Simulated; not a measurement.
# Energy of SnTe along an even scaling of the cell

System: SnTe (2 atoms in the cell).
Method: DFT, r2SCAN, PAW with the program's default frozen-core files, scalar-relativistic; elastic constants from stresses of strained cells, no spin polarisation.

The 7 runs differ only in the geometry, by an even scaling of the cell at fixed fractional positions. The structure derives from an entry of the Crystallography Open Database.

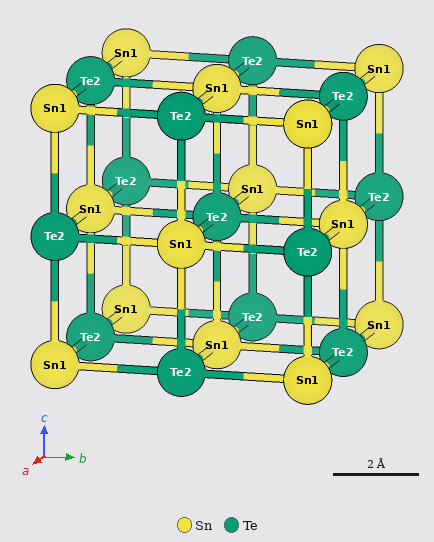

Figure 1. The structure of run 4 (ball-and-stick view of the cell 4 times as large as that of the calculation, set on its symmetry axes, seen slightly off an axis; atoms are numbered from 1 in the order of the input). An atom can appear more than once, as a periodic image.

### Input of run 4
```yaml
crystal:
  lattice:
    - [0.0, 3.10437244281, 3.10437244281]
    - [3.10437244281, 0.0, 3.10437244281]
    - [3.10437244281, 3.10437244281, 0.0]
  atoms:
    - { symbol: Sn, position: [0.0, 0.0, 0.0] }
    - { symbol: Te, position: [0.5, 0.5, 0.5] }
kpoints:
  mp_grid: { grid: [14, 14, 14] }
scf:
  occupations: { method: fermi_dirac, width: 0.08 }
hamiltonian:
  xc: r2scan
  pseudopotentials: { kind: paw }
elastic:
  mode: relaxed_ion
  stencil: two_point
  amplitude: 0.005
```

Command:
```bash
dft run input.yaml --threads 1 --pin off --max-ram 3072MiB --backend cpu --events-out ev --progress --plain --runs-dir out
```

Run 6 differs from it as follows:
```diff
-    - [0.0, 3.10437244281, 3.10437244281]
-    - [3.10437244281, 0.0, 3.10437244281]
-    - [3.10437244281, 3.10437244281, 0.0]
+    - [0.0, 3.16196479502, 3.16196479502]
+    - [3.16196479502, 0.0, 3.16196479502]
+    - [3.16196479502, 3.16196479502, 0.0]
```

### Results, with one run withheld

| run | volume per atom (Å³) | free energy per atom, from the lowest run given (meV) | pressure (GPa) |
| --- | --- | --- | --- |
| 1 | 26.056 | 241.88 | 14.99 |
| 2 | 27.511 | 129.40 | 9.99 |
| 3 | 28.595 | 72.30 | 6.98 |
| 4 | 29.917 | 27.55 | 3.97 |
| 5 | 30.985 | 7.87 | 1.99 |
| 6 | 31.613 | ? | ? |
| 7 | 32.315 | 0.00 | −0.02 |

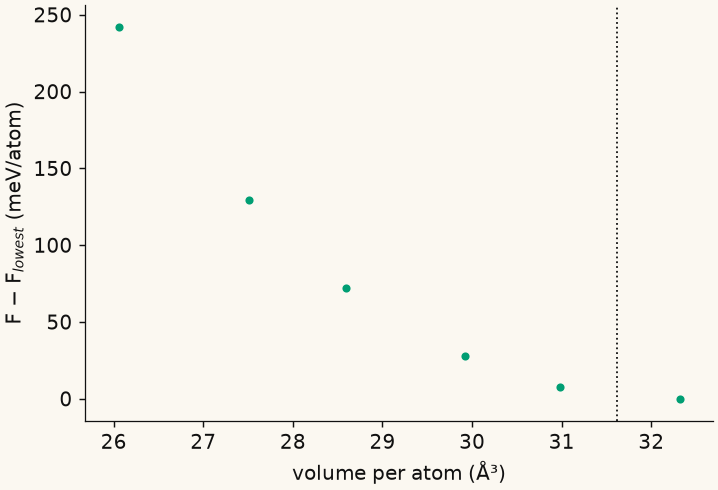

Figure 2. Free energy per atom of the runs given; the dotted line marks run 6.

What should run 6 give?

A cubic polynomial in V^(−2/3) (the Birch–Murnaghan form), fitted to the 6 runs given, misses them by at most 0.03 meV per atom. With x = V^(−2/3) − 0.10569 Å⁻², it reads F = 52.15 + 14810 x + 1.0597e+06 x² + 1.1354e+06 x³ (meV per atom). At run 6 it gives 2.04 meV per atom, and the run itself gives 2.06. The slope of the fit gives a pressure −dF/dV of 0.98 GPa there, and the run prints 0.98 GPa. The fit has its minimum at 32.288 Å³ per atom, where V d²F/dV² gives 44.4 GPa: the bulk modulus at this level, since symmetry fixes the shape and the positions.

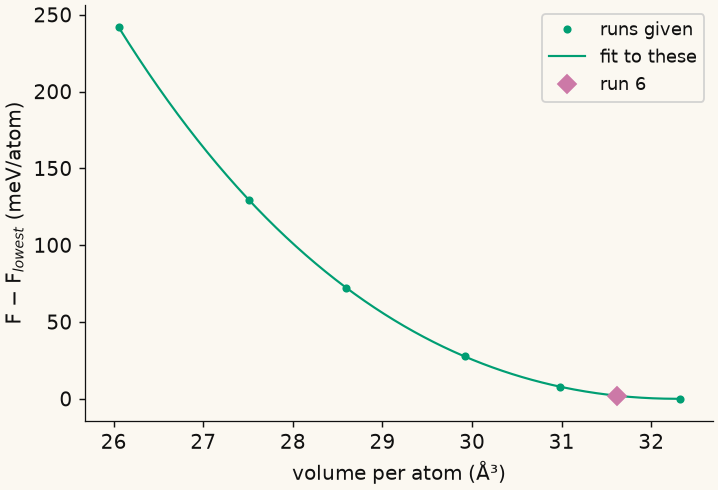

Figure 3. The fit and the withheld run.

### Output, shortened to warnings, some set-up lines, iterations and results (run 6)
```
Basis set: ecut = 500 eV, 1639 PW (Γ), exchange–correlation on 144×144×144 points (64 copies of the dense FFT grid, shifted against one another)
Symmetry: 48 space group operations
k-points: 104 of 2744
Initial density: superposition of atomic densities (neutral atoms: chi_scale 0, normalization atom), corrected by the library's trained network
[...]
SCF iter   1: F=—  HF=-13033.974193 eV  |F-HF|=—  |Δ(HF+E_count)|=         —  Δρ=3.48e-3  dr2=5.06e-3  dr2_τ=5.88e-4  ethr=1.77e-3  ⟨swp⟩=6.0  Hψ=10287  notcnv=0
SCF iter   2: F=—  HF=-13033.984132 eV  |F-HF|=—  |Δ(HF+E_count)|=   9.94e-3  Δρ=1.36e-3  dr2=8.99e-4  dr2_τ=2.76e-5  ethr=1.69e-5  ⟨swp⟩=2.0  Hψ=4262  notcnv=0
SCF iter   3: F=—  HF=-13033.984497 eV  |F-HF|=—  |Δ(HF+E_count)|=   3.65e-4  Δρ=4.47e-4  dr2=7.73e-5  dr2_τ=4.22e-6  ethr=3.00e-6  ⟨swp⟩=2.0  Hψ=3537  notcnv=0
SCF iter   4: F=—  HF=-13033.984493 eV  |F-HF|=—  |Δ(HF+E_count)|=   4.40e-6  Δρ=1.26e-4  dr2=4.68e-6  dr2_τ=1.43e-7  ethr=2.58e-7  ⟨swp⟩=2.0  Hψ=3001  notcnv=0
SCF iter   5: F=—  HF=-13033.984495 eV  |F-HF|=—  |Δ(HF+E_count)|=   2.03e-6  Δρ=3.36e-5  dr2=1.36e-6  dr2_τ=7.23e-9  ethr=1.56e-8  ⟨swp⟩=2.0  Hψ=3549  notcnv=0
[... 41 lines ...]
SCF iter   3: F=—  HF=-13033.984405 eV  |F-HF|=—  |Δ(HF+E_count)|=   1.06e-7  Δρ=2.04e-6  dr2=7.86e-11  dr2_τ=5.13e-10  ethr=1.73e-12  ⟨swp⟩=2.0  Hψ=10308  notcnv=0
SCF iter   4: F=—  HF=-13033.984405 eV  |F-HF|=—  |Δ(HF+E_count)|=   2.71e-8  Δρ=4.16e-7  dr2=5.35e-12  dr2_τ=2.13e-11  ethr=2.62e-13 (applied; sched 1.00e-12)  ⟨swp⟩=2.0  …
SCF iter   5: F=—  HF=-13033.984405 eV  |F-HF|=—  |Δ(HF+E_count)|=   1.17e-9  Δρ=2.26e-8  dr2=3.71e-13  dr2_τ=9.13e-15  ethr=1.78e-14 (applied; sched 1.00e-12)  ⟨swp⟩=2.0  …
SCF iter   6: F=-13033.984405 eV  HF=-13033.984405 eV  |F-HF|=0.00e0  |Δ(HF+E_count)|=  7.28e-12  Δρ=6.43e-9  dr2=2.81e-14  dr2_τ=1.42e-15  ethr=1.00e-12  ⟨swp⟩=5.0  Hψ=28776 …
SCF 6 converged in 6 iterations: F = -13033.984405 eV  dr2 = 2.81e-14
SCF converged after 2 iterations
Free energy (F): -13033.984495 eV
Harris-Foulkes:  -13033.984495 eV  (|F-HF|=1.82e-12)
Internal energy: -13033.983163 eV  (E = F + TS)
E sigma→0 (E₀):  -13033.983829 eV
Entropy (-TS):   -0.001332 eV (-0.666 meV/atom)
Fermi energy:    9.598884 eV
--- Per-component energies (eV) ---
  E_band       = -379.184107
  E_kinetic    = 365.389209
  E_local      = -2169.312893  (includes V_loc(G=0)·N_el)
  E_nonlocal   = -343.624947
  E_hartree    = 1360.878883
  E_xc         = -490.897390
  E_vxc        = -217.046154  (∫ρ·V_xc dr)
  E_paw        = -8842.229191  (= ΣΔE_a)
  E_vpaw       = -749.726033  (= ΣTr[D̂ρ^β])
  E_aug_tail   = -0.000036  (compensation charges beyond the density's cutoff)
  E_vtau       = 13.378980  (kinetic-family band-sum trace: ∫τ·v_τ [+ j·A + Jᵃ·Aᵃ] dr)
  E_ewald      = -2915.206974
  E_core_change = 1.020175  (= ΣΔE_core)
  E_smearing   = -0.001332  (= −TS)
  E_closure    = 0.000000  (closes the sum)
  Σ components = -13033.984495   (vs F -13033.984495, Δ=0.00e0)
--- Forces (eV/Å), atoms counted from 1 ---
  atom   1  Sn     0.00000000    -0.00000000    -0.00000000
  atom   2  Te     0.00000000    -0.00000000    -0.00000000
  max |Σ_I F_I| component: 7.89e-29 eV/Å
--- Stress (GPa, compression-positive) ---
        0.984180       0.000000      -0.000000
        0.000000       0.984180       0.000000
        0.000000       0.000000       0.984180
  P = ⅓ Tr σ = 0.9842 GPa (9.842 kbar)
--- Elastic constants: 2 strain directions × 2 members + reference (group order 48) ---
  dense FFT box of the reference and of every strained cell: 36×36×36
  strains applied: 11, 23; error gains: componentwise 1.00 (the most a stress slope's error grows in a printed constant), spectral 1.73 (1 for all six strains in a standard setting)
  C = ∂σ_k/∂η_j (tension-positive GPa; Voigt order 11 22 33 23 13 12):
       137.460      3.550      3.550     -0.000      0.000      0.000
         3.550    137.460      3.550     -0.000      0.000     -0.000
         3.550      3.550    137.460     -0.000     -0.000     -0.000
         0.000      0.000      0.000     17.672     -0.000      0.000
         0.000     -0.000      0.000      0.000     17.672      0.000
         0.000     -0.000     -0.000     -0.000     -0.000     17.672
  reference stress σ⁰ (GPa):     -0.984     -0.984     -0.984     -0.000     -0.000     -0.000
  C* (energy form; C + prestress term) asymmetry max|C*_kj − C*_jk| = 1.776e-15 GPa — a small one proves nothing (zero by symmetry where the batch's group is 432, −43m or m−3m); a large one is finite-difference/SCF noise where every solve meets its electron count
[...]
```

Timing: 7 timed runs behind this (r2SCAN elastic-constant; inputs of 2 atoms) took 2.2 to 3.3 min of wall time each (median 2.9 min), on one thread of Intel Xeon Platinum 8488C (Sapphire Rapids). The hosts were shared with other jobs. The program was a development build.
